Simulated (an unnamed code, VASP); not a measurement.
# GaPO4 in two plane-wave programs, part 2 of 2

One calculation is typed for both programs; each brings its own data sets and cutoff. How far apart do they land?

VASP 6.6.1 and the unnamed code.

So far. Step 2 (unnamed code: single point, LDA): The run ends at a pressure of -0.44 GPa, with forces up to 0.61 eV/Å.

**3. VASP: single point, LDA (continued)**

Level of this step: LDA; plane waves and PAW (Ga_d, P, O) (VASP).

Numbers of over 12 decimals in the logs are rounded to 6 here.

From OUTCAR (step 3):

```text
ion  position               nearest neighbor table
   1  0.544  0.544  0.000-  13 1.81  16 1.81  12 1.82   9 1.82
   2  0.000  0.456  0.667-  17 1.81  15 1.81   8 1.82  10 1.82
   3  0.456  0.000  0.333-  14 1.81  18 1.81  11 1.82   7 1.82
   4  0.544  0.544  0.500-   7 1.52  10 1.52  18 1.53  15 1.53
   5  0.000  0.456  0.167-  11 1.52   9 1.52  14 1.53  16 1.53
   6  0.456  0.000  0.833-   8 1.52  12 1.52  17 1.53  13 1.53
   7  0.591  0.863  0.461-   4 1.52   3 1.82
   8  0.137  0.729  0.794-   6 1.52   2 1.82
   9  0.271  0.409  0.128-   5 1.52   1 1.82
  10  0.863  0.591  0.539-   4 1.52   2 1.82
  11  0.729  0.137  0.206-   5 1.52   3 1.82
  12  0.409  0.271  0.872-   6 1.52   1 1.82
  13  0.593  0.910  0.941-   6 1.53   1 1.81
  14  0.090  0.683  0.274-   5 1.53   3 1.81
  15  0.317  0.407  0.607-   4 1.53   2 1.81
  16  0.910  0.593  0.059-   5 1.53   1 1.81
  17  0.683  0.090  0.726-   6 1.53   2 1.81
  18  0.407  0.317  0.393-   4 1.53   3 1.81

  LATTYP: Found a hexagonal cell.
 ALAT       =     4.8990000000
 C/A-ratio  =     2.2522963870

 Subroutine GETGRP returns: Found  6 space group operations
 (whereof  2 operations were pure point group operations)

The static configuration has the point symmetry C_2 .
 The point group associated with its full space group is D_3 .

 Found     10 irreducible k-points:

   k-points           NKPTS =     10   k-points in BZ     NKDIM =     10   number of bands    NBANDS=     81

   dimension x,y,z NGX =    36 NGY =   36 NGZ =   84
   dimension x,y,z NGXF=    72 NGYF=   72 NGZF=  168

   ENCUT  =  520.0 eV  38.22 Ry    6.18 a.u.   9.11  9.11 20.52*2*pi/ulx,y,z

   NELECT =     126.0000    total number of electrons

 k-points in reciprocal lattice and weights: Automatic mesh
   0.00000000  0.00000000  0.00000000       0.020
   0.20000000  0.00000000  0.00000000       0.120
   0.40000000  0.00000000  0.00000000       0.120
   0.20000000  0.20000000  0.00000000       0.120
   0.40000000  0.20000000  0.00000000       0.120
   0.00000000  0.00000000  0.50000000       0.020
   0.20000000  0.00000000  0.50000000       0.120
   0.40000000  0.00000000  0.50000000       0.120
   0.20000000  0.20000000  0.50000000       0.120
   0.40000000  0.20000000  0.50000000       0.120

 average (electrostatic) potential at core
       1 -66.8887       2 -66.8887       3 -66.8887       4 -87.6005       5 -87.6005
       6 -87.6005       7 -72.7785       8 -72.7785       9 -72.7785      10 -72.7785
      11 -72.7785      12 -72.7785      13 -72.6988      14 -72.6988      15 -72.6988
      16 -72.6988      17 -72.6988      18 -72.6988

 E-fermi :   0.5947

 k-point     1 :       0.0000    0.0000    0.0000
  band No.  band energies     occupation
    ...
     59       0.0676      2.00000
     60       0.0676      2.00000
     61       0.3611      2.00000
     62       0.4292      2.00000
     63       0.4292      2.00000
     64       5.1865      0.00000
     65       6.9010      0.00000
     66       6.9010      0.00000
     67       8.9843      0.00000
     68       8.9843      0.00000
    ...

 k-point     2 :       0.2000    0.0000    0.0000
  band No.  band energies     occupation
    ...
     59       0.0198      2.00000
     60       0.0835      2.00000
     61       0.3505      2.00000
     62       0.4153      2.00000
     63       0.4760      2.00000
     64       5.7558      0.00000
     65       6.9908      0.00000
     66       7.1442      0.00000
     67       8.8712      0.00000
     68       9.0911      0.00000
    ...

 k-point     3 :       0.4000    0.0000    0.0000
  band No.  band energies     occupation
    ...
     59       0.1547      2.00000
     60       0.1742      2.00000
     61       0.3574      2.00000
     62       0.4749      2.00000
     63       0.5159      2.00000
     64       6.7751      0.00000
     65       7.0703      0.00000
     66       7.4432      0.00000
     67       8.6842      0.00000
     68       9.1332      0.00000
    ...

  Total        0.9156476      0.9156476      0.2353529     -0.0000000      0.0000000      0.0000000
  in kB        6.3967659      6.3967659      1.6441886     -0.0000000      0.0000000      0.0000000
  external PRESSURE =       4.8125735 kB  Pullay stress =       0.0000000 kB

  energy-cutoff  :      520.00
  volume of cell :      229.34
      direct lattice vectors                 reciprocal lattice vectors
     4.899000000  0.000000000  0.000000000     0.204123290  0.117850637  0.000000000
    -2.449500000  4.242658453  0.000000000     0.000000000  0.235701273  0.000000000
     0.000000000  0.000000000 11.034000000     0.000000000  0.000000000  0.090628965

 POSITION                                       TOTAL-FORCE (eV/Angst)
 -----------------------------------------------------------------------------------
      1.33130      2.30588      0.00000         0.030422      0.052692      0.000000
     -1.11820      1.93677      7.35600         0.030422     -0.052692      0.000000
      2.23639      0.00000      3.67800        -0.060843     -0.000000      0.000000
      1.33302      2.30885      5.51700        -0.219479     -0.380148      0.000000
     -1.11648      1.93380      1.83900        -0.219479      0.380148      0.000000
      2.23296      0.00000      9.19500         0.438957     -0.000000      0.000000
      0.78360      3.66014      5.08704        -0.291299      0.599143     -0.240522
     -1.11207      3.09120      8.76504        -0.373223     -0.551844     -0.240522
      0.32848      1.73397      1.40904         0.664523     -0.047299     -0.240522
      2.77798      2.50868      5.94696         0.664523      0.047299      0.240522
      3.23310      0.58252      2.26896        -0.291299     -0.599143      0.240522
      1.33743      1.15146      9.62496        -0.373223      0.551844      0.240522
      0.67655      3.86082     10.37784         0.171258     -0.203069      0.361680
     -1.23234      2.89816      3.02184         0.090234      0.249849      0.361680
      0.55579      1.72634      6.69984        -0.261492     -0.046779      0.361680
      3.00529      2.51632      0.65616        -0.261492      0.046779     -0.361680
      3.12605      0.38184      8.01216         0.171258      0.203069     -0.361680
      1.21716      1.34450      4.33416         0.090234     -0.249849     -0.361680
 -----------------------------------------------------------------------------------
    total drift:                                0.000003      0.000005     -0.000001

  FREE ENERGIE OF THE ION-ELECTRON SYSTEM (eV)
  ---------------------------------------------------
  free  energy   TOTEN  =      -136.3752773081 eV

  energy  without entropy=     -136.3752773081  energy(sigma->0) =     -136.37527731

 total charge
# of ion       s       p       d       tot
------------------------------------------
    1        0.691   0.856  10.310  11.857
    2        0.691   0.856  10.310  11.857
    3        0.691   0.856  10.310  11.857
    4        0.906   1.541   0.000   2.447
    5        0.906   1.541   0.000   2.447
    6        0.906   1.541   0.000   2.447
    7        1.545   3.625   0.000   5.169
    8        1.545   3.625   0.000   5.169
    9        1.545   3.625   0.000   5.169
   10        1.545   3.625   0.000   5.169
   11        1.545   3.625   0.000   5.169
   12        1.545   3.625   0.000   5.169
   13        1.543   3.622   0.000   5.165
   14        1.543   3.622   0.000   5.165
   15        1.543   3.622   0.000   5.165
   16        1.543   3.622   0.000   5.165
   17        1.543   3.622   0.000   5.165
   18        1.543   3.622   0.000   5.165
--------------------------------------------------
tot         23.317  50.675  30.930 104.922

[... 3 further parts left out ...]
```

The run ends at a pressure of 0.48 GPa, with forces up to 0.71 eV/Å.

**4. Side by side**

Known differences besides the PAW data sets themselves: the two LDA forms differ slightly; the cutoff is 420 eV in the unnamed code and 520 eV in VASP; the unnamed code makes its cores anew for this functional, VASP keeps those of its PBE data sets. Total energies have different zeros and are not compared.

Compared:

| quantity | unnamed code | VASP | difference |
| --- | --- | --- | --- |
| pressure (GPa) | -0.44 | 0.48 | -0.92 |
| gap on the k mesh (eV) | 4.656 | 4.656 | 0.000 |

Forces on 10 of the 18 atoms, picked by the larger force of the two programs (eV/Å; atoms numbered as in POSCAR):

| atom | unnamed code x, y, z | VASP x, y, z |
| --- | --- | --- |
| P4 | -0.233, -0.403, 0.000 | -0.219, -0.380, 0.000 |
| P5 | -0.233, 0.403, 0.000 | -0.219, 0.380, 0.000 |
| P6 | 0.466, 0.000, 0.000 | 0.439, 0.000, 0.000 |
| O7 | -0.264, 0.502, -0.236 | -0.291, 0.599, -0.241 |
| O8 | -0.303, -0.479, -0.236 | -0.373, -0.552, -0.241 |
| O9 | 0.567, -0.023, -0.236 | 0.665, -0.047, -0.241 |
| O10 | 0.567, 0.023, 0.236 | 0.665, 0.047, 0.241 |
| O11 | -0.264, -0.502, 0.236 | -0.291, -0.599, 0.241 |
| O12 | -0.303, 0.479, 0.236 | -0.373, 0.552, 0.241 |
| O14 | 0.124, 0.209, 0.283 | 0.090, 0.250, 0.362 |

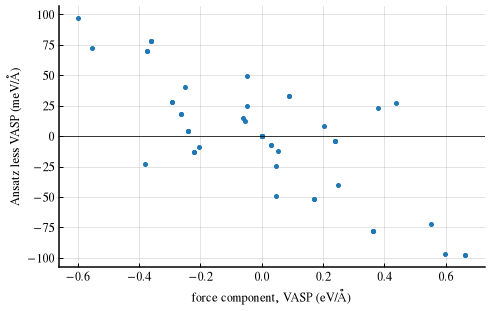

Difference of the force components against their size.

The forces differ by 47 meV/Å r.m.s., which is 15.6 % of the r.m.s. force of 0.30 eV/Å (both taken over all components). The unnamed code's pressure holds a Pulay correction of 0.88 GPa; VASP's holds none.

**5. What moves the difference**

The difference is large enough to ask for its cause, so further runs change the set-up of one program at a time, as the table lists.

| run | r.m.s. force difference (% of the r.m.s. force) |
| --- | --- |
| as above | 16 |
| cores kept as stored, as VASP does, whose cores stay as stored | 6.6 |
| norm-conserving potentials (cutoff 1143 eV) | 47 |

Wall times of the further runs, in the table's order: the unnamed code 4.6 s and the unnamed code 20 s, on 8 threads of Arm Neoverse N1, shared host.

**6. Summary of results**

| Property | Result |
| --- | --- |
| r.m.s. force difference (single point, LDA) | 16 % of the r.m.s. force |
| difference in pressure (single point, LDA) | -0.92 GPa |

**Reading.** The r.m.s. force difference is 16 % of the r.m.s. force (single point, LDA), beyond the 3 % picked in this series as the mark of a large difference. For single point, LDA: with cores kept as stored, as VASP does, whose cores stay as stored the r.m.s. force difference shrinks in size, from 16 to 6.6 % of the r.m.s. force. 1 further run on this material is not shown. How closely two codes agree says nothing of how well the functional describes the real material.

[Lines on the potential files, build, host, timing and source positions are cut from VASP's logs without a mark.]

[Logs are printed without paths, hosts, clocks, repeated set-up lines and the standing remarks that a program may print on its own settings, such as how far it seeks lower states.]

[Hosts, paths, dates, database ids (printed as entryN), source tags and the programs' standing remarks are cut or masked in the printed files.]
